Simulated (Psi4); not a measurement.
# A workflow on NH3 (ammonia)

We compute a structure relaxation (BP86/def2-SVP), then vibrational wavenumbers, then the energy (DLPNO-CCSD(T)/cc-pVTZ) of NH3 (ammonia). 

The calculation is run with Psi4 1.11.

**Measured values to compare with.**

From NIST CCCBDB, for the gas: dipole moment 1.47 D.

The runs below are set against these values where they give the same quantity.

### Step 1. The molecule

The species is NH3 (4 atoms), meant as a singlet with charge 0. SMILES: `N`. The shape is that of a PBE0-D4/def2-TZVP optimisation. The run starts from this shape.

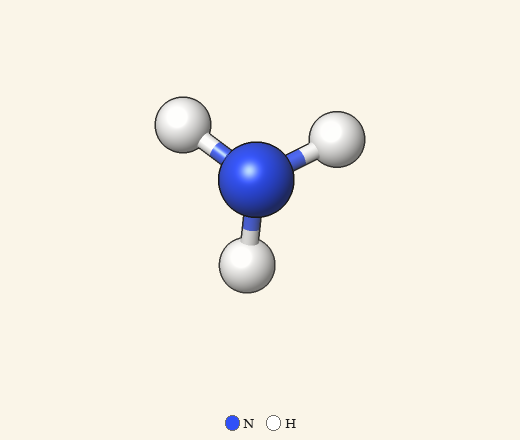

The structure, seen from a chosen angle (nitrogen blue, hydrogen white).

### Step 2. A geometry optimisation at BP86/def2-SVP (density fitting) (run 1)

File h3n.in:

```
memory 1600 MB

molecule mol {
  0 1
  N     -0.13211075     0.47142998     0.20962732
  H      0.92685397    -0.57035714     1.41574502
  H     -1.67709414    -0.57058391    -0.22470733
  H      0.88235092     0.66949217    -1.40066500
  units au
}

set {
  basis def2-SVP
  geom_maxiter 60
}

E = optimize("bp86")
print_variables()
```

Launch:

```sh
$ psi4 -i h3n.in -o h3n.out -n 1
```

h3n.out:

```text
[...]
  Running in c1 symmetry.
[...]
  Nuclear repulsion =   11.949539017705407
[...]
  Multiplicity = 1
[...]
  Nalpha       = 5
  Nbeta        = 5
[...]
    Number of basis functions: 29
[...]
   @DF-RKS iter   1:   -56.24055828604698   -4.23318e-02   2.71441e-02 ADIIS/DIIS
[...]
   @DF-RKS iter   6:   -56.50887072500986   -1.42109e-14   3.27803e-10 DIIS
[...]
    Orbital Energies [Eh]
    ---------------------
    Doubly Occupied:
       1A    -13.988002     2A     -0.756460     3A     -0.397045
       4A     -0.397043     5A     -0.208162
[...]
  @DF-RKS Final Energy:   -56.50887072500986
   => Energetics <=
    Nuclear Repulsion Energy =             11.7430460140067474
    One-Electron Energy =                 -99.2645395014330916
    Two-Electron Energy =                  39.0244907367544087
    DFT Exchange-Correlation Energy =      -8.0118679743379335
    Empirical Dispersion Energy =           0.0000000000000000
    VV10 Nonlocal Energy =                  0.0000000000000000
    Total Energy =                        -56.5088707250098636
[...]
 Multipole Moments:
 ------------------------------------------------------------------------------------
     Multipole            Electronic (a.u.)      Nuclear  (a.u.)        Total (a.u.)
 ------------------------------------------------------------------------------------
 L = 1.  Multiply by 2.5417464519 to convert [e a0] to [Debye]
 Dipole X            :         -0.0708169            0.2449224            0.1741055
 Dipole Y            :          0.2527342           -0.8740749           -0.6213406
 Dipole Z            :          0.1123837           -0.3886632           -0.2762795
 Magnitude           :                                                    0.7019311
[...]
  -Total Gradient:
     Atom            X                  Y                   Z
    ------   -----------------  -----------------  -----------------
       1       -0.000010655099     0.000047620065     0.000020772365
       2        0.000006419797    -0.000016445085    -0.000002091391
       3       -0.000001928147    -0.000016925906    -0.000008097019
       4        0.000006741187    -0.000012218571    -0.000011946118
[...]
    Final optimized geometry and variables:
    Molecular point group: c1
    Full point group: C1
    Geometry (in Bohr), charge = 0, multiplicity = 1:
    N           -0.035525094551     0.126781323985     0.056374154156
    H            1.046765514016    -1.000126586311     1.223572420018
    H           -1.555474348032    -1.000352480640    -0.415817053110
    H            1.002306940932     0.238934944351    -1.591037610685
  Variable Map:
  ----------------------------------------------------------------------------
  "CURRENT ENERGY"              =>     -56.508870725010
  "CURRENT REFERENCE ENERGY"    =>     -56.508870725010
  "DD SOLVATION ENERGY"         =>       0.000000000000
  "DFT FUNCTIONAL TOTAL ENERGY" =>     -56.508870725010
[...]
```

On the terminal:

```text
Optimizer: Optimization complete!
```

It took 12 s on 1 thread of Intel Xeon Platinum 8259CL at 2.50GHz (Skylake/Cascade Lake), shared host; peak memory 0.32 GiB.

Steps, from the record of the run:

```
step  energy from the first frame kept (eV)  largest force (eV/Å)
   0                                 0.0000                1.0162
   1                                -0.0183                0.3834
   2                                -0.0221                0.2204
   3                                -0.0263                0.0131
   4                                -0.0263                0.0027
```

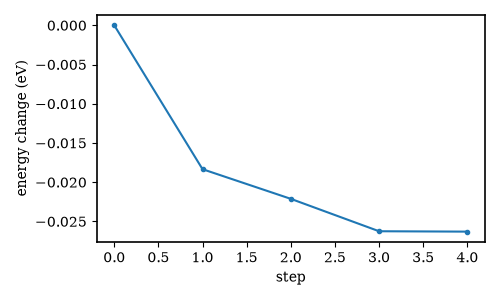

Energy along the run.

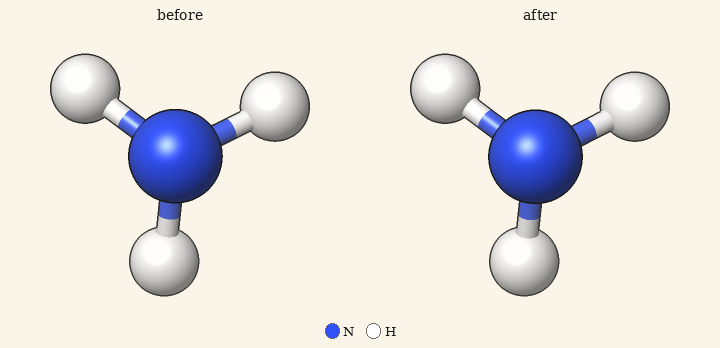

Before and after, at one scale.

After the run. Bond lengths: N1–H2 1.032 Å, N1–H3 1.032 Å, N1–H4 1.032 Å. Angles: H2–N1–H3 104.1°, H2–N1–H4 104.1°, H3–N1–H4 104.1°.

### Step 3. Vibrational wavenumbers at BP86/def2-SVP (density fitting) (run 2)

File h3n.xyz:

```xyz
4
H3N
N     -0.072157     0.257493     0.114498
H      0.500567    -0.338841     0.732152
H     -0.876479    -0.338960    -0.135375
H      0.477040     0.316842    -0.757275
```

File h3n.py:

```python
import psi4

psi4.set_memory(1600000000)
psi4.set_num_threads(1)
psi4.set_output_file('psi4.out', False)

with open('h3n.xyz') as f:
    atoms = ''.join(f.readlines()[2:])
geom = psi4.geometry('0 1\n' + atoms + 'symmetry c1')

psi4.set_options({
    'basis': 'def2-SVP',
    't': 298.15,
    'rotational_symmetry_number': 3,
})

energy_value, wavefunction = psi4.frequencies('BP86', return_wfn=True)
print('E =', round(energy_value, 9))
print('wavenumbers / cm^-1:', wavefunction.frequencies().np.round(1))
for k in ('ZPVE', 'ENTHALPY', 'GIBBS FREE ENERGY'):
    print(f'{k}: {psi4.variable(k):.8f} Eh')
```

Launch:

```sh
$ python h3n.py
```

psi4.out, shortened:

```text
[...]
  Running in c1 symmetry.
[...]
  Nuclear repulsion =   11.743048596136971
[...]
  Multiplicity = 1
[...]
  Nalpha       = 5
  Nbeta        = 5
[...]
    Number of basis functions: 29
[...]
   @DF-RKS iter   1:   -56.24775298240577   -6.08625e-02   2.66866e-02 DIIS/ADIIS
[...]
   @DF-RKS iter   9:   -56.50886742402658   -4.83169e-13   4.44383e-09 DIIS
[...]
  @DF-RKS Final Energy:   -56.50886742402658
   => Energetics <=
    Nuclear Repulsion Energy =             11.7387179208647936
    One-Electron Energy =                 -99.2566875366153738
    Two-Electron Energy =                  39.0205191895276400
    DFT Exchange-Correlation Energy =      -8.0114169978036269
    Empirical Dispersion Energy =           0.0000000000000000
    VV10 Nonlocal Energy =                  0.0000000000000000
    Total Energy =                        -56.5088674240265760
[...]
 Multipole Moments:
 ------------------------------------------------------------------------------------
     Multipole            Electronic (a.u.)      Nuclear  (a.u.)        Total (a.u.)
 ------------------------------------------------------------------------------------
[...]
  -Total Gradient:
     Atom            X                  Y                   Z
    ------   -----------------  -----------------  -----------------
       1       -0.000845553612    -0.000239712181     0.000821109567
       2       -0.000120074708    -0.000067177884     0.000050634962
       3        0.000284031262     0.000137933485     0.000215978354
       4        0.000682502621     0.000167719629    -0.001088512537
[...]
  ==> Harmonic Vibrational Analysis <==
[...]
  Freq [cm^-1]                1053.2536           1615.1123           1615.1624
[...]
  IR activ [km/mol]            97.5729              7.5886              7.5890
[...]
  Freq [cm^-1]                3342.3093           3463.9076           3463.9229
[...]
  IR activ [km/mol]             1.2505              0.2657              0.2657
[...]
  Total E_0, Enthalpy at 0 [K]                                                          -56.47571503 [Eh]
[...]
  Total H, Enthalpy at  298.15 [K]                                                      -56.47190227 [Eh]
[...]
  Total G, Gibbs energy at  298.15 [K]                                                  -56.49379383 [Eh]
[...]
```

The script printed:

```text
E = -56.50887073
wavenumbers / cm^-1: [1053.3 1615.1 1615.2 3342.3 3463.9 3463.9]
ZPVE: 0.03315570 Eh
ENTHALPY: -56.47190227 Eh
GIBBS FREE ENERGY: -56.49379383 Eh
```

Run time: 46 s. Hardware: 1 thread of Intel Xeon Platinum 8259CL at 2.50GHz (Skylake/Cascade Lake), shared host; peak memory 0.32 GiB.

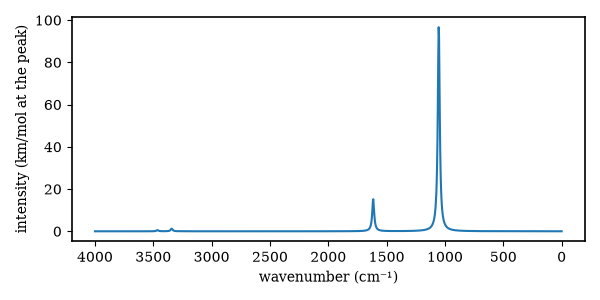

Harmonic infrared spectrum, unscaled, lines broadened by 10 cm⁻¹.

### Step 4. A single-point energy at DLPNO-CCSD(T)/cc-pVTZ (density fitting, density fitting for correlation) (run 3)

File calc.in:

```
memory 1.6 GB

molecule molecule1 {
  N     -0.072157     0.257493     0.114498
  H      0.500567    -0.338841     0.732152
  H     -0.876479    -0.338960    -0.135375
  H      0.477040     0.316842    -0.757275
  units angstrom
  symmetry c1
}

set basis cc-pVTZ
set reference rhf
set scf_type df
set freeze_core true

E = energy("dlpno-ccsd(t)")
print_variables()
```

Launch:

```sh
$ psi4 -i calc.in -o calc.out -n 1
```

calc.out:

```text
[...]
  Running in c1 symmetry.
[...]
  Nuclear repulsion =   11.743048596136971
[...]
  Multiplicity = 1
[...]
  Nalpha       = 5
  Nbeta        = 5
[...]
    Number of basis functions: 72
[...]
   @DF-RHF iter   1:   -56.12941414821910   -4.75562e-01   5.97302e-03 ADIIS/DIIS
[...]
    Orbital Energies [Eh]
    ---------------------
    Doubly Occupied:
       1A    -15.542923     2A     -1.132139     3A     -0.612045
       4A     -0.612043     5A     -0.433402
[...]
  @DF-RHF Final Energy:   -56.21542063123410
   => Energetics <=
    Nuclear Repulsion Energy =             11.7430485961369708
    One-Electron Energy =                 -99.2518343439066371
    Two-Electron Energy =                  31.2933651165355649
    Total Energy =                        -56.2154206312340960
[...]
 Multipole Moments:
 ------------------------------------------------------------------------------------
     Multipole            Electronic (a.u.)      Nuclear  (a.u.)        Total (a.u.)
 ------------------------------------------------------------------------------------
 L = 1.  Multiply by 2.5417464519 to convert [e a0] to [Debye]
 Dipole X            :         -0.0720048            0.2449232            0.1729183
 Dipole Y            :          0.2569729           -0.8740746           -0.6171017
 Dipole Z            :          0.1142672           -0.3886640           -0.2743969
 Magnitude           :                                                    0.6971433
[...]
   * WARNING: This answer will likely vary from one obtained by a energy('dlpno-mp2') call
                due to lack of a semi-canonical MP2 prescreening step in DLPNO-MP2, as well
[...]
  @LCCSD(T) iter   3:  -0.007862821141 -1.344e-07  3.188e-08        3
[...]
  "DLPNO PNO TRUNCATION ERROR"      =>      -0.000192933276
  "DLPNO SC-LMP2 PAIR ENERGY"       =>       0.000000000000
[...]
```

It took 20 s on 1 thread of Intel Xeon Platinum 8259CL at 2.50GHz (Skylake/Cascade Lake), shared host; peak memory 0.31 GiB.

### Step 5. What came out

| quantity | value |
| --- | --- |
| run 1, BP86/def2-SVP: total energy at the end | -56.50887 Eh |
| run 1, BP86/def2-SVP: dipole moment | 1.78 D |
| run 1, BP86/def2-SVP: HOMO energy | -5.66 eV |
| run 1, BP86/def2-SVP: LUMO energy | 0.99 eV |
| run 1, BP86/def2-SVP: HOMO–LUMO gap | 6.66 eV |
| run 2, BP86/def2-SVP: lowest harmonic wavenumber | 1053 cm⁻¹ |
| run 2, BP86/def2-SVP: highest harmonic wavenumber | 3464 cm⁻¹ |
| run 2, BP86/def2-SVP: zero-point energy | 87.1 kJ/mol |
| run 2, BP86/def2-SVP: ideal-gas entropy at 298.15 K (symmetry number 3 as used) | 46.1 cal/(mol K) |
| run 3, DLPNO-CCSD(T)/cc-pVTZ: total energy | -56.47264 Eh |
| run 3, DLPNO-CCSD(T)/cc-pVTZ: HOMO energy (Hartree–Fock orbitals) | -11.79 eV |
| run 3, DLPNO-CCSD(T)/cc-pVTZ: LUMO energy (Hartree–Fock orbitals) | 3.67 eV |
| run 3, DLPNO-CCSD(T)/cc-pVTZ: HOMO–LUMO gap (Hartree–Fock orbitals) | 15.46 eV |
| run 3, DLPNO-CCSD(T)/cc-pVTZ: correlation energy (1 core orbital frozen) | -257.2 mEh |
| run 3, DLPNO-CCSD(T)/cc-pVTZ: (T) correction | -7.88 mEh |
| run 3, DLPNO-CCSD(T)/cc-pVTZ: T1 diagnostic | 0.006 |

What this shows: The optimisation (run 1, BP86/def2-SVP) took 5 steps and changed the energy by -0.026 eV. All 6 modes (run 2, BP86/def2-SVP) are real, so the shape is a minimum at this level. At BP86/def2-SVP: Experiment gives 1.47 D for the dipole moment (NIST CCCBDB), so the computed value is 0.31 D (21 %) too high. The triples (run 3, DLPNO-CCSD(T)/cc-pVTZ) make up 3.1 % of the correlation energy.
